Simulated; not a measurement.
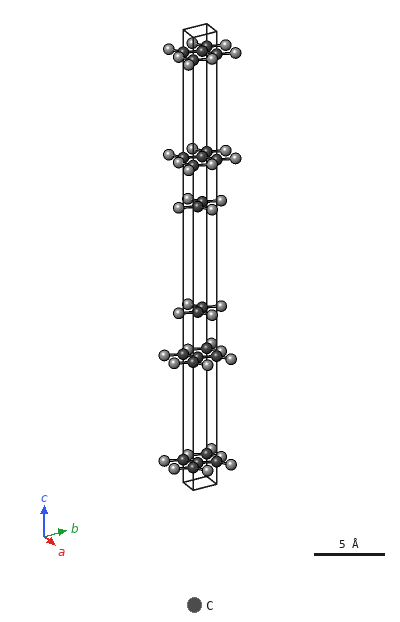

Figure 1. The structure (ball-and-stick view of the cell 3 times as large as that of the calculation, set on its symmetry axes, seen slightly off an axis; neighbours outside the cell are drawn fainter). Near neighbours in the crystal (not all of them lie inside the picture): C has 3 C at 1.42 Å.

## Single-point calculation of C

C (R-3m, 4 atoms in the cell), computed with DFT r2SCAN, scalar-relativistic, plane waves, PAW, spin-polarised.

The structure derives from an entry of the Crystallography Open Database.

The input
```yaml
crystal:
  lattice:
    - [1.2299994602, 0.7101405194, 11.15]
    - [-1.2299994602, 0.7101405194, 11.15]
    - [0.0, -1.4202810389, 11.15]
  atoms:
    - { symbol: C, position: [0.05, 0.05, 0.05], spin: 1.0 }
    - { symbol: C, position: [0.95, 0.95, 0.95], spin: 1.0 }
    - { symbol: C, position: [0.283, 0.283, 0.283], spin: 1.0 }
    - { symbol: C, position: [0.717, 0.717, 0.717], spin: 1.0 }
basis:
  ecutwfc: 500
kpoints:
  mp_grid: { grid: [12, 12, 12] }
hamiltonian:
  xc: r2scan
scf:
  occupations: { method: gaussian, width: 0.1 }
  lower_state_search: "off"
output:
  forces: true
  stress: true
  eigenvalues: true
  populations: true
magnetization:
  spin_polarized: true
```

Machine: 1 thread of Intel Xeon @ 2.70GHz, 189 GiB of memory available, shared host.

Command:
```bash
dft run input.yaml --threads 1 --pin off --max-ram 2560MiB --backend cpu --events-out ev --progress --plain --runs-dir out
```

Output
```
basis.fft_grid_basis auto: the FFT boxes are laid along the combinations [[1, 0, -1], [0, 1, -1], [0, 0, 1]] of the cell's own vectors, 2.460, 2.460 and 11.240 Å long. The dense box has 18×18×90 points. Along the cell's own vectors, as sized, it would have 90×90×90, 25.00 times as many. Of the 12 symmetry operations that the crystal satisfies within crystal.symmetry.tolerance (time reversal apart; of a slab, those that keep its plane) the dense box along the cell's own vectors carries 12, and the one as laid loses 8 of those. basis.fft_grid_basis: typed keeps the cell's own vectors: state it where this run's energies or levels are differenced outside the engine with another run's, or held beside a run that keeps those vectors.
Engine: dft, x86_64-unknown-linux-gnu
Pseudopotentials: kind: paw
Pseudopotential: C, paw, valence charge 4, recommended cutoff 500 eV (meta_gga), C.paw
Functional definition: r2SCAN
  parameter k0 = 0.174
  parameter k1 = 0.065
  parameter a1 = 4.9479
  exchange = r2scan_x(k0 = k0, k1 = k1, a1 = a1)
  correlation = r2scan_c
Crystal: 4 atoms, lattice volume = 58.435 Å³
Basis set: ecut = 500 eV, 1511 PW (Γ), FFT grids on a1−a3, a2−a3, a3, exchange–correlation on 72×72×360 points (64 copies of the dense FFT grid, shifted against one another)
Bands: 14, of which v1, the nominal top of the filled ones, is band 8 counted from 1 (7 counted from 0)
Symmetry: 12 space group operations
Space group: R-3m (ITA 166), of the structure as read, at distance tolerance 3.9e-5 Å
Magnetic group: BNS 166.97 (UNI 1327), of the structure as read, at distance tolerance 3.9e-5 Å
k-points: 189 of 1728
Non-local potential: C, projectors of the file, l = 0: 2, l = 1: 2, l = 2: 1
PAW form: soft (Blöchl's): semilocal exchange-correlation on the pseudo side does not see the compensation charge
PAW frozen core: C, regenerated for the run's functional (the file was generated under x = pbe(κ = 0.804, μ = 0.2195149727645171), c = pbe(β = 0.06672455060314922))
PAW one-centre angular grid: C, 302 points (default); XC on 239 of its mesh's 2573 points in the sphere
Initial density: superposition of atomic densities (chi_scale 0.1, normalization cell)
Starting moments: Σ|m| = 4 μB on 4 of 4 sites
Initial wavefunctions: pseudopotential atomic-orbital guess
Functional: x = r2scan, c = r2scan; τ floored in thin density (d = 2e-4 eV/Å³)
SCF iter   1: F=-1005.743634 eV  HF=-1006.066732 eV  |F-HF|=3.23e-1  |Δ(HF+E_count)|=         —  Δρ=9.48e-2 (↑5.69e-2 ↓9.48e-2)  dr2=4.81e0  dr2_τ=3.55e-1  dr2_m=2.00e0  M=0.056 μB ∫|m|=0.131 μB  β_m=0.30  ethr=3.10e-3  ⟨swp⟩=6.1  Hψ=33222  notcnv=0
preconditioner: auto → none  [insulator: Δε(μ)=0.417 eV  Ē_g=18.691 eV  σ=0.100 eV  W_gap=1.00  n_scr=6 (ndim 8)  ℏωp=19.4 eV  f_vac=0.367  D(μ)=0.01/eV (n_scr^D=0)  ε∞_Penn≈2.1]
SCF iter   2: F=-1006.321503 eV  HF=-1005.841245 eV  |F-HF|=4.80e-1  |Δ(HF+E_count)|=   2.25e-1  Δρ=6.36e-2 (↑4.01e-2 ↓6.36e-2)  dr2=1.68e0  dr2_τ=1.01e-2  dr2_m=1.00e0  M=0.056 μB ∫|m|=0.102 μB  β_m=0.30  ethr=3.10e-3  ⟨swp⟩=2.3  Hψ=14524  notcnv=0  defer=624  κ⁻¹=1.0e0(r=1)
SCF iter   3: F=-1006.602056 eV  HF=-1005.998556 eV  |F-HF|=6.03e-1  |Δ(HF+E_count)|=   1.57e-1  Δρ=3.11e-2 (↑3.11e-2 ↓3.05e-2)  dr2=3.06e-2  dr2_τ=3.20e-3  dr2_m=4.87e-1  M=0.055 μB ∫|m|=0.106 μB  β_m=0.30  ethr=3.10e-3  ⟨swp⟩=3.8  Hψ=16201  notcnv=0  defer=614  κ⁻¹=2.0e-3(r=2)
SCF iter   4: F=-1006.611399 eV  HF=-1006.317332 eV  |F-HF|=2.94e-1  |Δ(HF+E_count)|=   3.19e-1  Δρ=2.13e-2 (↑2.13e-2 ↓2.13e-2)  dr2=2.93e-3  dr2_τ=4.56e-4  dr2_m=2.41e-1  M=0.047 μB ∫|m|=0.086 μB  β_m=0.30  ethr=1.91e-4  ⟨swp⟩=3.3  Hψ=13839  notcnv=0  defer=573  κ⁻¹=1.5e-4(r=3)
SCF iter   5: F=-1006.619620 eV  HF=-1006.470541 eV  |F-HF|=1.49e-1  |Δ(HF+E_count)|=   1.53e-1  Δρ=1.51e-2 (↑1.51e-2 ↓1.50e-2)  dr2=3.52e-5  dr2_τ=2.27e-4  dr2_m=1.22e-1  M=0.032 μB ∫|m|=0.066 μB  β_m=0.30  ethr=1.83e-5  ⟨swp⟩=2.1  Hψ=10495  notcnv=0  defer=572  κ⁻¹=1.3e-4(r=4)
SCF iter   6: F=-1006.622511 eV  HF=-1006.547249 eV  |F-HF|=7.53e-2  |Δ(HF+E_count)|=   7.67e-2  Δρ=1.07e-2 (↑1.07e-2 ↓1.07e-2)  dr2=1.34e-5  dr2_τ=1.11e-4  dr2_m=6.10e-2  M=0.028 μB ∫|m|=0.055 μB  β_m=0.30  ethr=2.20e-7  ⟨swp⟩=3.0  Hψ=11064  notcnv=0  defer=572  κ⁻¹=4.0e-7(r=5)
SCF iter   7: F=-1006.623772 eV  HF=-1006.586035 eV  |F-HF|=3.77e-2  |Δ(HF+E_count)|=   3.88e-2  Δρ=7.53e-3 (↑7.53e-3 ↓7.53e-3)  dr2=1.70e-6  dr2_τ=5.68e-5  dr2_m=3.04e-2  M=0.027 μB ∫|m|=0.048 μB  β_m=0.32  ethr=8.38e-8  ⟨swp⟩=3.0  Hψ=10893  notcnv=0  defer=572
Mixer restart at iter 7: flushing history
spin-set hold released at iteration 7 (site moments contracting): the magnetisation degrees of freedom join the quasi-Newton model from the next iteration; the mixer history was flushed
SCF iter   8: F=-1006.624609 eV  HF=-1006.606470 eV  |F-HF|=1.81e-2  |Δ(HF+E_count)|=   2.04e-2  Δρ=5.20e-3 (↑5.20e-3 ↓5.20e-3)  dr2=9.06e-7  dr2_τ=2.90e-5  dr2_m=1.45e-2  M=0.026 μB ∫|m|=0.043 μB  β_m=0.82  ethr=1.06e-8  ⟨swp⟩=4.3  Hψ=13433  notcnv=0  defer=572  κ⁻¹=1.0e0(r=1)
SCF iter   9: F=-1006.625961 eV  HF=-1006.625890 eV  |F-HF|=7.11e-5  |Δ(HF+E_count)|=   1.94e-2  Δρ=2.83e-4 (↑2.69e-4 ↓2.83e-4)  dr2=2.85e-7  dr2_τ=1.62e-6  dr2_m=4.07e-5  M=0.014 μB ∫|m|=0.042 μB  β_m=1.20  ethr=5.66e-9  ⟨swp⟩=5.0  Hψ=15787  notcnv=0  defer=572  κ⁻¹=5.0e-4(r=2)
SCF iter  10: F=-1006.625989 eV  HF=-1006.625976 eV  |F-HF|=1.23e-5  |Δ(HF+E_count)|=   8.67e-5  Δρ=2.71e-5 (↑2.54e-5 ↓2.71e-5)  dr2=6.26e-8  dr2_τ=2.72e-8  dr2_m=3.28e-7  M=0.011 μB ∫|m|=0.041 μB  β_m=1.20  ethr=6.25e-10  ⟨swp⟩=14.2  Hψ=42152  notcnv=0  κ⁻¹=3.6e-4(r=3)
SCF iter  11: F=-1006.625989 eV  HF=-1006.625984 eV  |F-HF|=5.38e-6  |Δ(HF+E_count)|=   7.82e-6  Δρ=1.99e-5 (↑1.58e-5 ↓1.99e-5)  dr2=2.97e-8  dr2_τ=1.24e-8  dr2_m=1.52e-7  M=0.011 μB ∫|m|=0.040 μB  β_m=1.20  ethr=3.91e-10  ⟨swp⟩=6.3  Hψ=25678  notcnv=0  κ⁻¹=7.1e-6(r=4)
SCF iter  12: F=-1006.625990 eV  HF=-1006.625988 eV  |F-HF|=2.34e-6  |Δ(HF+E_count)|=   3.78e-6  Δρ=1.77e-5 (↑1.51e-5 ↓1.77e-5)  dr2=1.17e-8  dr2_τ=1.29e-8  dr2_m=1.37e-7  M=0.011 μB ∫|m|=0.039 μB  β_m=1.20  ethr=1.86e-10  ⟨swp⟩=6.0  Hψ=24892  notcnv=0  κ⁻¹=4.6e-7(r=5)
SCF iter  13: F=-1006.625991 eV  HF=-1006.625991 eV  |F-HF|=3.42e-7  |Δ(HF+E_count)|=   3.20e-6  Δρ=1.46e-5 (↑1.45e-5 ↓1.46e-5)  dr2=1.96e-10  dr2_τ=9.69e-9  dr2_m=1.13e-7  M=0.010 μB ∫|m|=0.037 μB  β_m=1.20  ethr=7.30e-11  ⟨swp⟩=6.1  Hψ=25568  notcnv=0  κ⁻¹=1.5e-7(r=6)
SCF iter  14: F=-1006.625992 eV  HF=-1006.625992 eV  |F-HF|=6.15e-7  |Δ(HF+E_count)|=   6.44e-7  Δρ=1.33e-5 (↑1.33e-5 ↓1.24e-5)  dr2=1.30e-9  dr2_τ=7.69e-9  dr2_m=8.79e-8  M=0.010 μB ∫|m|=0.035 μB  β_m=1.20  ethr=1.22e-12  ⟨swp⟩=6.0  Hψ=25460  notcnv=0  κ⁻¹=2.5e-8(r=7)
SCF iter  15: F=-1006.625994 eV  HF=-1006.625993 eV  |F-HF|=6.03e-7  |Δ(HF+E_count)|=   1.74e-6  Δρ=1.03e-5 (↑1.03e-5 ↓9.63e-6)  dr2=1.92e-9  dr2_τ=4.18e-9  dr2_m=5.17e-8  M=0.009 μB ∫|m|=0.032 μB  β_m=1.20  ethr=1.22e-12  ⟨swp⟩=7.5  Hψ=27022  notcnv=0  κ⁻¹=1.3e-8(r=8)
iter 16 did not close the SCF: its close was put off for a magnetic moment that had not settled (scf_convergence_deferred on its scf_iter line)
SCF iter  16: F=-1006.625997 eV  HF=-1006.625997 eV  |F-HF|=2.83e-8  |Δ(HF+E_count)|=   3.56e-6  Δρ=5.45e-6 (↑5.32e-6 ↓5.45e-6)  dr2=3.89e-10  dr2_τ=1.12e-9  dr2_m=1.52e-8  M=0.006 μB ∫|m|=0.021 μB  β_m=1.20  ethr=1.22e-12  ⟨swp⟩=8.5  Hψ=30765  notcnv=0  κ⁻¹=1.2e-8(r=8)
iter 17 did not close the SCF: its close was put off for a magnetic moment that had not settled (scf_convergence_deferred on its scf_iter line)
SCF iter  17: F=-1006.625998 eV  HF=-1006.625998 eV  |F-HF|=4.97e-8  |Δ(HF+E_count)|=   1.37e-6  Δρ=3.00e-6 (↑2.78e-6 ↓3.00e-6)  dr2=3.69e-10  dr2_τ=3.07e-10  dr2_m=4.14e-9  M=0.003 μB ∫|m|=0.012 μB  β_m=1.20  ethr=1.22e-12  ⟨swp⟩=3.1  Hψ=32689  notcnv=0  κ⁻¹=2.5e-6(r=8)
iter 18 did not close the SCF: its close was put off for a magnetic moment that had not settled (scf_convergence_deferred on its scf_iter line)
SCF iter  18: F=-1006.625999 eV  HF=-1006.625999 eV  |F-HF|=2.49e-8  |Δ(HF+E_count)|=   3.29e-7  Δρ=1.76e-6 (↑1.54e-6 ↓1.76e-6)  dr2=2.83e-10  dr2_τ=8.98e-11  dr2_m=1.22e-9  M=0.002 μB ∫|m|=0.006 μB  β_m=1.20  ethr=1.22e-12  ⟨swp⟩=2.8  Hψ=30776  notcnv=0  κ⁻¹=1.7e-4(r=8)
iter 19 did not close the SCF: its close was put off for a magnetic moment that had not settled (scf_convergence_deferred on its scf_iter line)
SCF iter  19: F=-1006.625999 eV  HF=-1006.625999 eV  |F-HF|=1.32e-8  |Δ(HF+E_count)|=   3.07e-8  Δρ=4.75e-7 (↑4.75e-7 ↓3.71e-7)  dr2=8.60e-11  dr2_τ=6.08e-12  dr2_m=4.02e-11  M=-0.001 μB ∫|m|=0.003 μB  β_m=1.20  ethr=1.22e-12  ⟨swp⟩=3.0  Hψ=32261  notcnv=0  κ⁻¹=4.8e-4(r=8)
iter 20 did not close the SCF: its close was put off for a magnetic moment that had not settled (scf_convergence_deferred on its scf_iter line)
SCF iter  20: F=-1006.625999 eV  HF=-1006.625999 eV  |F-HF|=1.60e-9  |Δ(HF+E_count)|=   3.54e-8  Δρ=3.22e-7 (↑3.22e-7 ↓1.80e-7)  dr2=2.17e-11  dr2_τ=2.98e-12  dr2_m=2.72e-11  M=-0.001 μB ∫|m|=0.002 μB  β_m=1.20  ethr=1.00e-12  ⟨swp⟩=1.9  Hψ=25760  notcnv=0  κ⁻¹=2.0e-4(r=8)
iter 21 did not close the SCF: its close was put off for a magnetic moment that had not settled (scf_convergence_deferred on its scf_iter line)
SCF iter  21: F=-1006.625999 eV  HF=-1006.625999 eV  |F-HF|=1.10e-9  |Δ(HF+E_count)|=  1.37e-10  Δρ=2.98e-7 (↑2.98e-7 ↓2.28e-7)  dr2=4.59e-12  dr2_τ=2.60e-12  dr2_m=3.49e-11  M=-0.001 μB ∫|m|=0.002 μB  β_m=1.20  ethr=1.00e-12  ⟨swp⟩=1.0  Hψ=15956  notcnv=0  κ⁻¹=1.4e-4(r=8)
SCF iter  22: F=-1006.625999 eV  HF=-1006.625999 eV  |F-HF|=2.66e-11  |Δ(HF+E_count)|=   9.98e-9  Δρ=1.54e-7 (↑1.54e-7 ↓1.34e-7)  dr2=1.32e-12  dr2_τ=7.89e-13  dr2_m=1.07e-11  M=-0.000 μB ∫|m|=0.001 μB  ethr=1.00e-12  ⟨swp⟩=1.9  Hψ=25391  notcnv=0
SCF 1 converged in 22 iterations: F = -1006.625999 eV  dr2 = 1.32e-12
  greatest PAW one-centre occupation: 0.686 electrons in one spin orbital (limit 2), on the C atom at site 1 (counted from 0), in its partial waves of l = 0
```

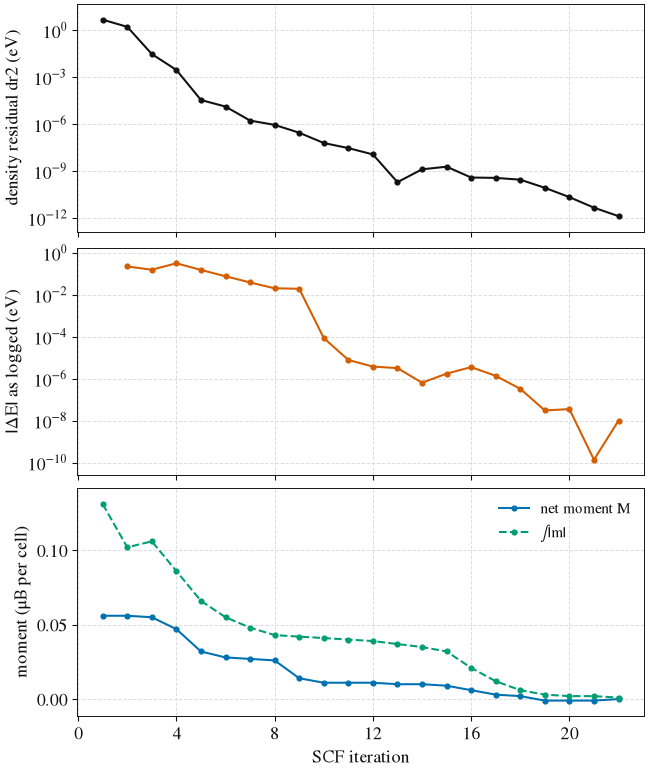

Figure 2. Convergence of the self-consistent field: density residual dr2, size of the energy change and magnetic moment against the SCF iteration. The residual comes down, with one marked jump up, by a factor of about 7, at step 14. The net moment stays at 0.0 μB per cell, and ∫|m| falls to zero.

```
this state was not tested for a lower state beside it, because the mixer in use, unlike msr1, does not test its closes by its own steps (another_mixer; see scf.mixing.algorithm and scf.lower_state_search)
SCF converged after 22 iterations
Magnetization: -0.0002 μB (7.9999 up, 8.0001 down)
Absolute magnetization: 0.0008 μB (∫|ρ↑−ρ↓|, with the PAW one-centre terms)
Spin contamination: 0.0000 ħ² per cell (⟨S²⟩ above its minimum at these occupations)
Per-site moments (μB) at R_I (Å): [(7.26753272223052e-5, 0.5858839820932837), (7.267532722231332e-5, 0.5858839820932837), (-0.00011518536976909418, 0.5858839820932837), (-0.00011518536976909585, 0.5858839820932837)]
Free energy (F): -1006.625999 eV
Harris-Foulkes:  -1006.625999 eV  (|F-HF|=2.66e-11)
Internal energy: -1006.624432 eV  (E = F + TS)
E sigma→0 (E₀):  -1006.625215 eV
Entropy (-TS):   -0.001567 eV (-0.392 meV/atom)
Fermi energy:    2.503691 eV
--- Per-component energies (eV) ---
  E_band       = -115.924720
  E_kinetic    = 362.946262
  E_local      = -2329.758972  (includes V_loc(G=0)·N_el)
  E_nonlocal   = 107.651886
  E_hartree    = 1008.449125
  E_xc         = -188.669930
  E_vxc        = -261.424201  (∫ρ·V_xc dr)
  E_paw        = -403.459800  (= ΣΔE_a)
  E_vpaw       = -26.946175  (= ΣTr[D̂ρ^β])
  E_aug_tail   = 0.000021  (compensation charges beyond the density's cutoff)
  E_vtau       = 14.708182  (kinetic-family band-sum trace: ∫τ·v_τ [+ j·A + Jᵃ·Aᵃ] dr)
  E_ewald      = 436.316071
  E_core_change = -0.099095  (= ΣΔE_core)
  E_smearing   = -0.001567  (= −TS)
  E_closure    = -0.000000  (closes the sum)
  Σ components = -1006.625999   (vs F -1006.625999, Δ=0.00e0)
--- Forces (eV/Å), atoms counted from 1 ---
  atom   1  C      0.00000000    -0.00000000     0.20510237
  atom   2  C     -0.00000000     0.00000000    -0.20510237
  atom   3  C      0.00000000    -0.00000000     0.16443537
  atom   4  C     -0.00000000     0.00000000    -0.16443537
  max |Σ_I F_I| component: 2.78e-17 eV/Å
--- Stress (GPa, compression-positive) ---
       -1.300083      -0.000000      -0.000000
       -0.000000      -1.300083      -0.000000
       -0.000000      -0.000000       0.362858
  P = ⅓ Tr σ = -0.7458 GPa (-7.458 kbar)
--- Band table (eV; the first three rows and the last of 378) ---
  k-point 0 ↑: bands = ["-18.3801", "-18.2316", "-6.0763", "-5.0761", "-0.7387", "-0.7387", "-0.7289", "-0.7289", "5.9882", "7.9521", "9.0315", "11.2234", "11.2234", "11.2493"]
  k-point 1 ↑: bands = ["-18.2056", "-18.0585", "-5.8661", "-4.8717", "-1.4441", "-1.4264", "-1.1015", "-1.0867", "6.2150", "8.1593", "9.2499", "11.2923", "11.3417", "11.9620"]
  k-point 2 ↑: bands = ["-17.6838", "-17.5409", "-5.2404", "-4.2648", "-3.2101", "-3.1765", "-1.9473", "-1.9263", "6.8952", "8.7797", "9.8953", "11.2137", "11.3297", "12.5380"]
  k-point 188 ↓: bands = ["-18.3802", "-18.2317", "-6.0761", "-5.0771", "-0.7388", "-0.7388", "-0.7289", "-0.7289", "6.3617", "6.9138", "10.6572", "11.2234", "11.2234", "11.2494"]
--- Löwdin populations: 4 sites ---
  site symbol       q [e]    m [muB]
     0      C      3.9588     0.0002
     1      C      3.9588     0.0002
     2      C      3.9626    -0.0003
     3      C      3.9626    -0.0003
  spilling = 0.009819 (of n_electrons = 16.000000)
```

File populations.tsv
```
# site	symbol	l	j	q_up	q_dn
# orbitals = lowdin
# n_electrons = 16.000000
# spilling = 0.009819
0	C	0_2S	-	0.457127	0.457111
0	C	1_2P	-	1.522387	1.522209
1	C	0_2S	-	0.457127	0.457111
1	C	1_2P	-	1.522387	1.522209
2	C	0_2S	-	0.456790	0.456811
2	C	1_2P	-	1.524363	1.524647
3	C	0_2S	-	0.456790	0.456811
3	C	1_2P	-	1.524363	1.524647
```

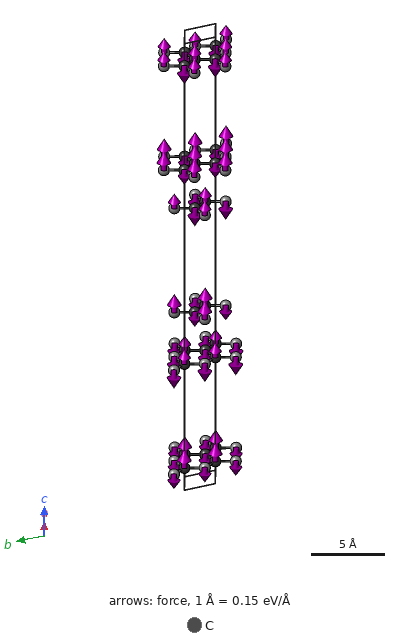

Figure 3. Forces on the atoms as pink arrows (ball-and-stick view of the cell 3 times as large as that of the calculation, set on its symmetry axes, seen at an oblique angle; neighbours outside the cell are drawn fainter). The largest act on C1, C2 (0.21 eV/Å); C3, C4 (0.16 eV/Å). Atoms are counted from 1 in the order of the input and aren't labelled in the picture. The geometry is not a stationary point of this energy.

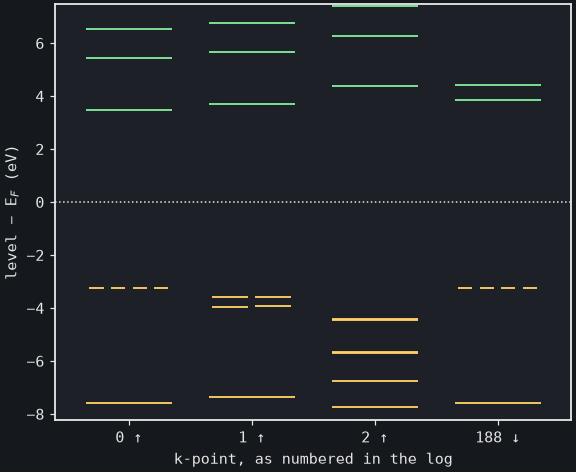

Figure 4. Kohn–Sham levels near the Fermi level (dotted) at the few k-points that the log prints; levels within 0.02 eV of each other stand side by side. The system is metallic on the full mesh.

Results in brief

```json
{"quantity": "outcome", "value": "converged"}
{"quantity": "space group (tolerance 0.01 Å)", "value": "R-3m (166)"}
{"quantity": "electrons treated", "value": "16"}
{"quantity": "free energy", "value": "−1006.6260 eV"}
{"quantity": "Fermi energy", "value": "2.504 eV"}
{"quantity": "gap on the k-point mesh", "value": "none (metallic)"}
{"quantity": "net moment of the cell", "value": "0.00 μB"}
{"quantity": "integrated absolute moment", "value": "0.00 μB"}
{"quantity": "pressure", "value": "−0.75 GPa"}
{"quantity": "largest force (length of the vector)", "value": "0.205 eV/Å"}
{"quantity": "wall time", "value": "2.8 min"}
{"quantity": "peak memory", "value": "0.69 GiB"}
```

Remarks

The electronic state found may not be the lowest one. The program warns: the state was not tested for a lower one.
